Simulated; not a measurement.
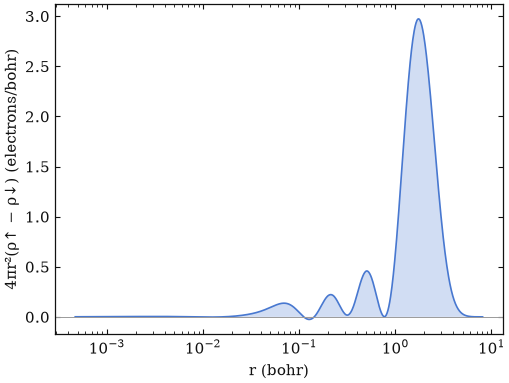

Fig. 1: The radial spin density. The curve integrates to 5 unpaired electrons, held by 6d (+4) and 7s (+1). Its largest value, 2.97 electrons/bohr, lies near r = 1.8 bohr. Regions of the opposite sign are negligible.

**Atomic calculation, with input and output: Bh²⁺**

The Bh²⁺ ion in the configuration [Rn] 5f14 6d4 7s1 (high spin). Computed at this level: scalar-relativistic Kohn-Sham, PBEsol, spin-polarised, spherical densities, point nucleus (the in-house radial solver).

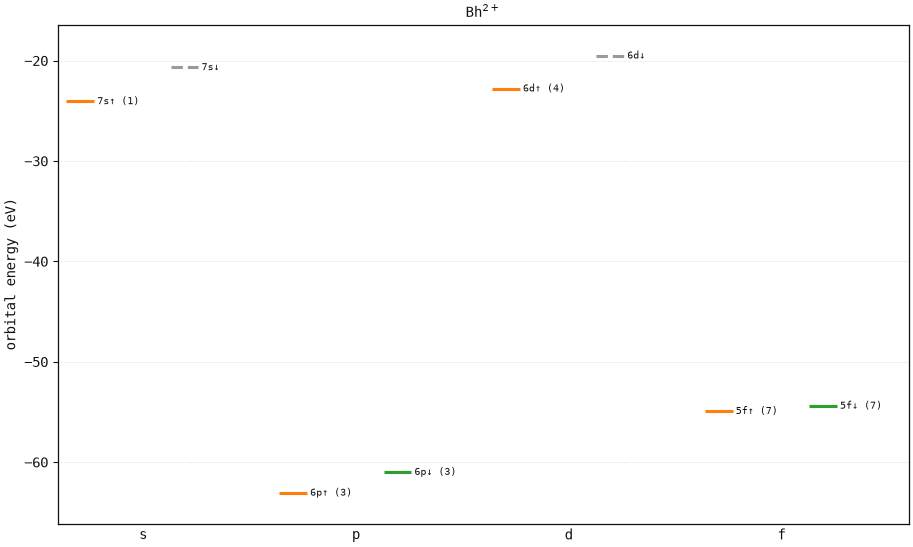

Fig. 2: The outer levels are drawn by angular momentum (occupations in brackets, up spins at the left of each column and down spins at the right, empty levels dashed). The highest occupied level is 6d up at −22.8 eV. The highest 4 occupied levels, from the top down, are 6d up (−22.8 eV), 7s up (−24.1 eV), 5f down (−54.4 eV), 5f up (−54.9 eV). The lowest empty level drawn is 7s down at −20.7 eV. The largest exchange splitting (down less up) among the shells drawn in both spins is that of 7s, 3.39 eV.

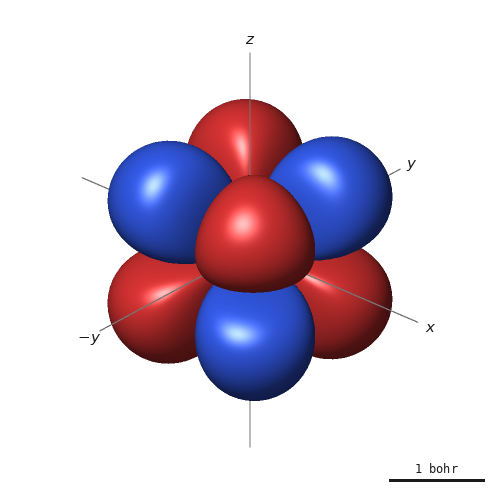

Fig. 3: The 5f(xyz) orbital of up spin. The radial function comes from the spherical calculation and is multiplied by a real spherical harmonic; the overall sign is chosen so that the largest lobe of P(r) is positive; at the scalar-relativistic level it is the large component. The surface of constant |ψ| that holds about 95 % of the electron is drawn, blue where ψ is positive and red where it is negative. It has the three coordinate planes as nodes and 1 radial node, at r = 0.326 bohr. The outermost maximum of P² lies at 0.687 bohr, ⟨r⟩ = 0.833 bohr, 90 % of the charge lies within 1.28 bohr, and the eigenvalue is −54.9 eV, with 7 electrons in the shell for this spin.

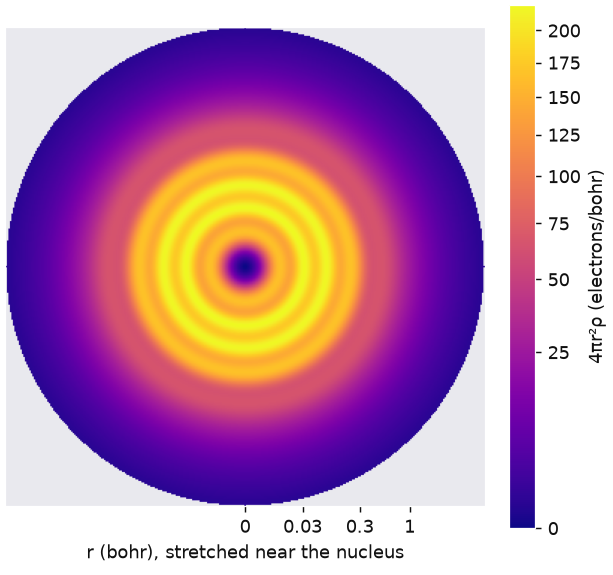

Fig. 4: The radial density 4πr²ρ as a disc about the nucleus, with the radius drawn as r to the power 0.3. There are 5 maxima, at r = 0.00594, 0.0334, 0.0969, 0.228 and 0.528 bohr, parted by minima at 0.0133, 0.0595, 0.166 and 0.447 bohr, inside which lie 1.8, 10.6, 30.3 and 63.0 electrons. The outermost maximum rises little above the minimum before it. The configuration has 7 principal shells, so not every shell has a maximum of its own.

These pictures come from the run below.

### Input file
```
Z 107
configuration [Rn] 5f14 6d4 7s1
relativity scalar-relativistic
functional pbe_sol,pbe_sol
spin polarised
nucleus point
c 137.035999084
```

Energies in input and log are in hartree, lengths in bohr.

### Output
```
1s      1   1.0000       -6275.30766296
2s      1   1.0000       -1249.97732382
2p      1   3.0000        -963.60926406
3s      1   1.0000        -330.80326809
3p      1   3.0000        -253.98543695
3d      1   5.0000        -203.79081473
4s      1   1.0000         -92.27771957
4p      1   3.0000         -67.42696110
4d      1   5.0000         -48.30695285
4f      1   7.0000         -29.86930750
5s      1   1.0000         -23.16288109
5p      1   3.0000         -15.02489734
5d      1   5.0000          -8.23359510
5f      1   7.0000          -2.01887545
6s      1   1.0000          -4.31579225
6p      1   3.0000          -2.31802095
6d      1   4.0000          -0.83813814
7s      1   1.0000          -0.88460686
1s      2   1.0000       -6275.30712513
2s      2   1.0000       -1249.97323439
2p      2   3.0000        -963.60552717
3s      2   1.0000        -330.80165770
3p      2   3.0000        -253.98381883
3d      2   5.0000        -203.78802223
4s      2   1.0000         -92.27428508
4p      2   3.0000         -67.42369587
4d      2   5.0000         -48.30312844
4f      2   7.0000         -29.86572601
5s      2   1.0000         -23.15511989
5p      2   3.0000         -15.01797081
5d      2   5.0000          -8.22624676
5f      2   7.0000          -1.99955626
6s      2   1.0000          -4.27846691
6p      2   3.0000          -2.24198011
6d      2   0.0000          -0.71754024
7s      2   0.0000          -0.76007729
Etot -41558.8718348451
Ekin 53633.72255214068
Encl -109511.17452215255
Eh 14935.316962960263
Exc -616.7368277934927
err 1.3125165005531178e-08
it 15
```

### Orbitals

```tsv
orbital	occupation	energy (eV)	⟨r⟩ (bohr)	outer maximum (bohr)
1s up	1	−170759.8	0.01063	0.00589
1s down	1	−170759.8	0.01063	0.00589
2s up	1	−34013.6	0.04464	0.0373
2s down	1	−34013.5	0.04464	0.0373
2p up	3	−26221.1	0.04412	0.0339
2p down	3	−26221.0	0.04412	0.0339
3s up	1	−9001.6	0.1161	0.107
3s down	1	−9001.6	0.1161	0.107
3p up	3	−6911.3	0.1247	0.115
3p down	3	−6911.3	0.1247	0.115
3d up	5	−5545.4	0.1146	0.0947
3d down	5	−5545.4	0.1146	0.0947
4s up	1	−2511.0	0.2483	0.238
4s down	1	−2510.9	0.2483	0.238
4p up	3	−1834.8	0.2758	0.263
4p down	3	−1834.7	0.2758	0.263
4d up	5	−1314.5	0.2848	0.266
4d down	5	−1314.4	0.2848	0.266
4f up	7	−812.785	0.2720	0.225
4f down	7	−812.688	0.2720	0.225
5s up	1	−630.294	0.4951	0.478
5s down	1	−630.083	0.4951	0.478
5p up	3	−408.848	0.5696	0.543
5p down	3	−408.660	0.5697	0.543
5d up	5	−224.048	0.6493	0.600
5d down	5	−223.848	0.6490	0.600
6s up	1	−117.439	1.051	0.973
6s down	1	−116.423	1.044	0.970
6p up	3	−63.077	1.330	1.19
6p down	3	−61.007	1.314	1.18
5f up	7	−54.936	0.8328	0.687
5f down	7	−54.411	0.8259	0.686
7s up	1	−24.071	2.526	2.28
6d up	4	−22.807	1.961	1.63
7s down	0	−20.683	2.571	2.30
6d down	0	−19.525	1.953	1.60
```

### Key numbers

```tsv
quantity	value
outcome	converged
total energy	−41558.8718 hartree
kinetic energy	53633.7226 hartree
electron–nucleus energy	−109511.1745 hartree
Hartree energy	14935.3170 hartree
exchange–correlation energy	−616.736828 hartree
radius at density 0.001 e/bohr³	3.99 bohr
SCF iterations	15
hardware	1 CPU thread, shared host
wall time	0.55 s
```
